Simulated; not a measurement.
# TiF4: one molecule under many settings, part 2 of 2

Gaussian basis; the settings change from run to run. Earlier steps stand in the parts before.

## 7. HF/ANO-RCC-VTZP

This run has charge +1, multiplicity 2, relativity set to none.

in.yaml

```yaml
crystal:
  periodic: [false, false, false]
  atoms:
    - {symbol: F, position_ang: [0.185223, -0.771530, 1.548170]}
    - {symbol: Ti, position_ang: [0.009858, -0.014667, -0.008209]}
    - {symbol: F, position_ang: [-1.240185, 1.192441, 0.071105]}
    - {symbol: F, position_ang: [-0.417625, -1.215448, -1.191921]}
    - {symbol: F, position_ang: [1.512630, 0.735504, -0.460645]}
basis:
  gaussian: {orbitals: ANO-RCC-VTZP}
total_charge: 1
magnetization: {spin_polarized: true, initial_magnetization: 1}
hamiltonian: {xc: {name: HF}, pseudopotentials: {relativity: none}}
```

Command:

```bash
$ dft run in.yaml --threads 4 --pin off --events-out ev --progress --plain --max-ram 10444MiB
```

Standard output:

```text
Functional definition: HF
  name "HF"
  cite "Fock, Z. Phys. 61, 126 (1930) doi:10.1007/BF01340294"
  parent pbe
  exchange = exact_x
  correlation = 0
1880 factors; their error is unknown
mean field evaluation 1: about -33848.7329 eV, gradient 5.6e1 eV
mean field evaluation 2: about -33845.4590 eV, gradient 7.1e1 eV
mean field evaluation 4: about -33859.2726 eV, gradient 3.4e0 eV
mean field evaluation 8: about -33859.9435 eV, gradient 1.5e0 eV
mean field evaluation 16: about -33848.7329 eV, gradient 5.6e1 eV
mean field evaluation 32: about -33861.1908 eV, gradient 5.9e-5 eV
mean field evaluation 64: about -33861.1907 eV, gradient 7.5e-4 eV
mean field evaluation 96: about -33861.1907 eV, gradient 1.0e-4 eV
mean field evaluation 128: about -33861.1907 eV, gradient 4.3e-4 eV
mean field evaluation 160: about -33861.1907 eV, gradient 1.1e-4 eV
mean field evaluation 192: about -33860.9276 eV, gradient 8.1e-1 eV
mean field evaluation 224: about -33861.1784 eV, gradient 1.9e-1 eV
mean field evaluation 256: about -33859.9381 eV, gradient 2.6e0 eV
mean field evaluation 288: about -33859.7729 eV, gradient 1.6e0 eV
mean field evaluation 320: about -33860.9863 eV, gradient 5.6e0 eV
mean field evaluation 352: about -33861.1908 eV, gradient 7.4e-4 eV
mean field evaluation 384: about -33861.1908 eV, gradient 1.2e-4 eV
mean field evaluation 416: about -33861.1908 eV, gradient 7.3e-4 eV
mean field evaluation 448: about -33861.1908 eV, gradient 1.5e-4 eV
mean field evaluation 480: about -33860.8837 eV, gradient 8.3e-1 eV
mean field evaluation 512: about -33861.1749 eV, gradient 2.1e-1 eV
mean field -33861.19080084 eV, -1244.3758099916 hartree, gradient 2.6e-6 eV, S^2 0.754823; 3 other end points of the search recorded, 0 dependent functions left out
reference -33861.19080084 eV, -1244.3758099916 hartree; 29, 28 occupied and 150, 151 virtual orbitals, 1880 factors
WARN: the results are in doubt because the basis set is contracted for relativity, which is off
Total energy: -33861.19080084 eV, -1244.3758099916 hartree
In doubt: the basis set is contracted for relativity, which is off
```

Wall time 64 s (4 threads of Arm Neoverse V1, shared host); peak memory 0.97 GiB.

⟨S²⟩ 0.755. The log holds a warning on this run.

## 8. wPBEh/def2-TZVPP

This run has a point charge of 1.00 e beside it, relativity set to scalar.

Changes to in.yaml since step 7:

```diff
@@ -9,5 +9,4 @@
 basis:
-  gaussian: {orbitals: ANO-RCC-VTZP}
-total_charge: 1
-magnetization: {spin_polarized: true, initial_magnetization: 1}
-hamiltonian: {xc: {name: HF}, pseudopotentials: {relativity: none}}
+  gaussian: {orbitals: def2-TZVPP, point_charges: [{charge: 1.00, position_ang: [4.079, -0.687, -0.175]}]}
+hamiltonian: {xc: {name: wPBEh}, pseudopotentials: {relativity: scalar}}
+output: {forces: true}
```

Same command.

Standard output:

```text
Functional definition: wPBEh
  name "wPBEh"
  cite "Heyd, Scuseria & Ernzerhof, J. Chem. Phys. 118, 8207 (2003) doi:10.1063/1.1564060"
  cite "Krukau, Vydrov, Izmaylov & Scuseria, J. Chem. Phys. 125, 224106 (2006) doi:10.1063/1.2404663"
  cite "Heyd & Scuseria, J. Chem. Phys. 120, 7274 (2004) doi:10.1063/1.1668634"
  cite "Ernzerhof & Perdew, J. Chem. Phys. 109, 3313 (1998) doi:10.1063/1.476928"
  cite "Perdew, Burke & Ernzerhof, Phys. Rev. Lett. 77, 3865 (1996) doi:10.1103/PhysRevLett.77.3865"
  parent pbe
  parameter a = 0.25
  parameter omega = 0.11/bohr
  exchange = wpbe_x - a*pbe_x_sr(omega) + a*exact_x_sr(omega)
  correlation = pbe_c
1136 factors; their error is unknown
71 factors; integrals over basis functions are off by at most 3.1e-6 eV
mean field evaluation 1: about -34083.5141 eV, gradient 7.4e1 eV
mean field evaluation 2: about -33941.9656 eV, gradient 3.6e2 eV
mean field evaluation 4: about -34090.8254 eV, gradient 1.5e1 eV
mean field evaluation 8: about -34091.1806 eV, gradient 4.2e-2 eV
mean field evaluation 16: about -34091.3493 eV, gradient 6.7e-5 eV
mean field -34091.34925365 eV, -1252.8339771250 hartree, gradient 6.7e-5 eV, S^2 0.000000; 0 other end points of the search recorded, 0 dependent functions left out
the calculation of the forces begins
reference -34091.34930887 eV, -1252.8339791543 hartree; 29, 29 occupied and 159, 159 virtual orbitals, 1136 factors
Total energy: -34091.34930887 eV, -1252.8339791543 hartree
Relativity: scalar
Atom 0 at     0.185223    -0.771530     1.548170 Å, force     0.269224    -0.005259    -0.118994 eV/Å
Atom 1 at     0.009858    -0.014667    -0.008209 Å, force    -2.261590     0.034026     0.192224 eV/Å
Atom 2 at    -1.240185     1.192441     0.071105 Å, force     0.457005    -0.357392    -0.028064 eV/Å
Atom 3 at    -0.417625    -1.215448    -1.191921 Å, force     0.268520     0.125501     0.158928 eV/Å
Atom 4 at     1.512630     0.735504    -0.460645 Å, force     1.387103     0.027997    -0.161359 eV/Å
Dipole moment:    -0.261146     0.018360     0.017978 e Å
```

Wall time 3.2 s (4 threads of Arm Neoverse V1, shared host); peak memory 0.47 GiB.

Largest force 2.270 eV/Å, dipole 1.26 D.

## 9. PBE0-DH/pcseg-2

Set apart from the defaults: charge -1, multiplicity 2.

Changes to in.yaml since step 8:

```diff
@@ -9,4 +9,6 @@
 basis:
-  gaussian: {orbitals: def2-TZVPP, point_charges: [{charge: 1.00, position_ang: [4.079, -0.687, -0.175]}]}
-hamiltonian: {xc: {name: wPBEh}, pseudopotentials: {relativity: scalar}}
+  gaussian: {orbitals: pcseg-2}
+total_charge: -1
+magnetization: {spin_polarized: true, initial_magnetization: 1}
+hamiltonian: {xc: {name: PBE0-DH}}
 output: {forces: true}
```

Launched as before.

Standard output:

```text
Functional definition: PBE0-DH
  name "PBE0-DH"
  cite "Brémond & Adamo, J. Chem. Phys. 135, 024106 (2011) doi:10.1063/1.3604569"
  cite "Perdew, Burke & Ernzerhof, Phys. Rev. Lett. 77, 3865 (1996) doi:10.1103/PhysRevLett.77.3865"
  parameter a = 1/2
  parameter c = 1/8
  exchange = (1 - a)*pbe_x + a*exact_x
  correlation = (1 - c)*pbe_c + c*(mp2_os + mp2_ss)
1203 factors; integrals over basis functions are off by at most 1.1e-3 eV
mean field evaluation 1: about -33967.0699 eV, gradient 3.2e1 eV
mean field evaluation 2: about -33967.1435 eV, gradient 3.2e1 eV
mean field evaluation 4: about -33971.1286 eV, gradient 2.7e1 eV
mean field evaluation 8: about -33973.7184 eV, gradient 4.1e-1 eV
mean field evaluation 16: about -33973.7230 eV, gradient 2.5e-2 eV
mean field evaluation 32: about -33973.7217 eV, gradient 3.9e-2 eV
mean field evaluation 64: about -33972.9938 eV, gradient 6.6e0 eV
mean field evaluation 96: about -33972.3983 eV, gradient 1.7e0 eV
mean field evaluation 128: about -33973.7244 eV, gradient 3.4e-1 eV
mean field -33973.72483583 eV, -1248.5113594989 hartree, gradient 1.6e-6 eV, S^2 0.751782; 14 other end points of the search recorded, 0 dependent functions left out
9 core orbitals not correlated: weight in the atoms' cores, before any rotation towards them, 1.000 or more for the frozen orbitals, at most 0.000 for the correlated occupied ones
reference -33973.72485078 eV, -1248.5113600485 hartree; 21, 20 occupied and 146, 147 virtual orbitals, 1203 factors
second order -45.13382859 eV of doubles, -0.00000000 eV of singles
the calculation of the forces begins
Total energy: -33979.36657936 eV, -1248.7186897495 hartree
Atom 0 at     0.185223    -0.771530     1.548170 Å, force     0.182847    -1.529904     3.598796 eV/Å
Atom 1 at     0.009858    -0.014667    -0.008209 Å, force    -0.001462     0.001092     0.000229 eV/Å
Atom 2 at    -1.240185     1.192441     0.071105 Å, force    -2.847290     2.645726     0.457641 eV/Å
Atom 3 at    -0.417625    -1.215448    -1.191921 Å, force    -0.719992    -2.633438    -2.806015 eV/Å
Atom 4 at     1.512630     0.735504    -0.460645 Å, force     3.385897     1.516524    -1.250651 eV/Å
Dipole moment:    -0.000211     0.000130     0.000139 e Å
```

It took 57 s on 4 threads of Arm Neoverse V1, shared host; peak memory 0.97 GiB.

Largest force 3.915 eV/Å, ⟨S²⟩ 0.752.

## 10. LC-wPBE/cc-pVTZ-DK

Changes to in.yaml since step 9:

```diff
@@ -9,6 +9,4 @@
 basis:
-  gaussian: {orbitals: pcseg-2}
-total_charge: -1
-magnetization: {spin_polarized: true, initial_magnetization: 1}
-hamiltonian: {xc: {name: PBE0-DH}}
+  gaussian: {orbitals: cc-pVTZ-DK}
+hamiltonian: {xc: {name: LC-wPBE}}
 output: {forces: true}
```

Same command.

Standard output:

```text
Functional definition: LC-wPBE
  name "LC-wPBE"
  cite "Vydrov & Scuseria, J. Chem. Phys. 125, 234109 (2006) doi:10.1063/1.2409292"
  cite "Heyd & Scuseria, J. Chem. Phys. 120, 7274 (2004) doi:10.1063/1.1668634"
  cite "Ernzerhof & Perdew, J. Chem. Phys. 109, 3313 (1998) doi:10.1063/1.476928"
  cite "Perdew, Burke & Ernzerhof, Phys. Rev. Lett. 77, 3865 (1996) doi:10.1103/PhysRevLett.77.3865"
  parent pbe
  parameter omega = 0.4/bohr
  exchange = pbe_x_sr(omega) + exact_x_lr(omega)
  correlation = pbe_c
1074 factors; their error is unknown
294 factors; integrals over basis functions are off by at most 1.2e-5 eV
mean field evaluation 1: about -34103.2329 eV, gradient 8.1e1 eV
mean field evaluation 2: about -34045.5611 eV, gradient 2.5e2 eV
mean field evaluation 4: about -34113.3840 eV, gradient 6.9e0 eV
mean field evaluation 8: about -34113.4525 eV, gradient 2.8e-2 eV
mean field evaluation 16: about -34113.4107 eV, gradient 1.6e-5 eV
mean field -34113.41065084 eV, -1253.6447185180 hartree, gradient 1.6e-5 eV, S^2 0.000000; 0 other end points of the search recorded, 0 dependent functions left out
the calculation of the forces begins
reference -34113.41065085 eV, -1253.6447185185 hartree; 29, 29 occupied and 159, 159 virtual orbitals, 1074 factors
Total energy: -34113.41065085 eV, -1253.6447185185 hartree
Relativity: scalar
Atom 0 at     0.185223    -0.771530     1.548170 Å, force    -0.003873     0.015157    -0.030303 eV/Å
Atom 1 at     0.009858    -0.014667    -0.008209 Å, force     0.000468    -0.000271    -0.000313 eV/Å
Atom 2 at    -1.240185     1.192441     0.071105 Å, force     0.024809    -0.024129    -0.001323 eV/Å
Atom 3 at    -0.417625    -1.215448    -1.191921 Å, force     0.007568     0.023134     0.022922 eV/Å
Atom 4 at     1.512630     0.735504    -0.460645 Å, force    -0.028973    -0.013891     0.009016 eV/Å
Dipole moment:    -0.000180     0.000107     0.000133 e Å
```

Run time: 2.5 s. Hardware: 4 threads of Arm Neoverse V1, shared host.

Largest force 0.035 eV/Å, dipole 0.00 D.

## 11. All runs side by side

```csv
level,charge,multiplicity,geometry,functions,energy (eV),time
PBE0/6-31G,0,1,relaxed,65,-33971.310,2.7 s
HF/def2-TZVPD,0,1,shaken,208,-33922.340,1 s
HSE06/pcseg-2,0,1,relaxed,176,-33979.449,2.5 s
CAM-B3LYP/def2-mTZVPP,0,1,scaled,129,-33993.585,1.8 s
CCSD(T)/STO-3G,0,1,relaxed,38,-33541.849,0.4 s
HF/ANO-RCC-VTZP,1,2,relaxed,179,-33861.191,64 s
wPBEh/def2-TZVPP,0,1,"relaxed, point charge",188,-34091.349,3.2 s
PBE0-DH/pcseg-2,-1,2,relaxed,176,-33979.367,57 s
LC-wPBE/cc-pVTZ-DK,0,1,relaxed,188,-34113.411,2.5 s
```

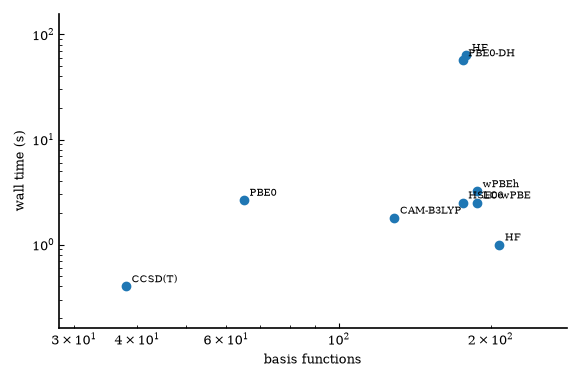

Wall time against the number of basis functions (shared host).

## 12. Results

This closing draws on all 2 parts.

| quantity | value |
| --- | --- |
| runs | 9 |
| quickest | CCSD(T)/STO-3G, 0.4 s |
| slowest | HF/ANO-RCC-VTZP, 64 s |
| spread of total energies, same state and geometry | 571.6 eV |
| dipole, same state and geometry | 0.00 to 0.00 D |

Run time spans a factor of 159, from CCSD(T)/STO-3G to HF/ANO-RCC-VTZP. The jobs differ in tasks and options as well as level. Total energies at one charge and spin differ by 572 eV between levels, so only differences within one level mean anything. Some of these runs are scalar-relativistic and others not, which shifts the totals of all-electron atoms past neon by eV; core potentials, where a basis has them, take the core out of the total altogether. At the PBE0-D4/def2-TZVP geometry and in the same state, runs without warnings or point charges leave forces up to 0.58 eV/Å (PBE0/6-31G), against 2.2 eV/Å where the atoms were moved.
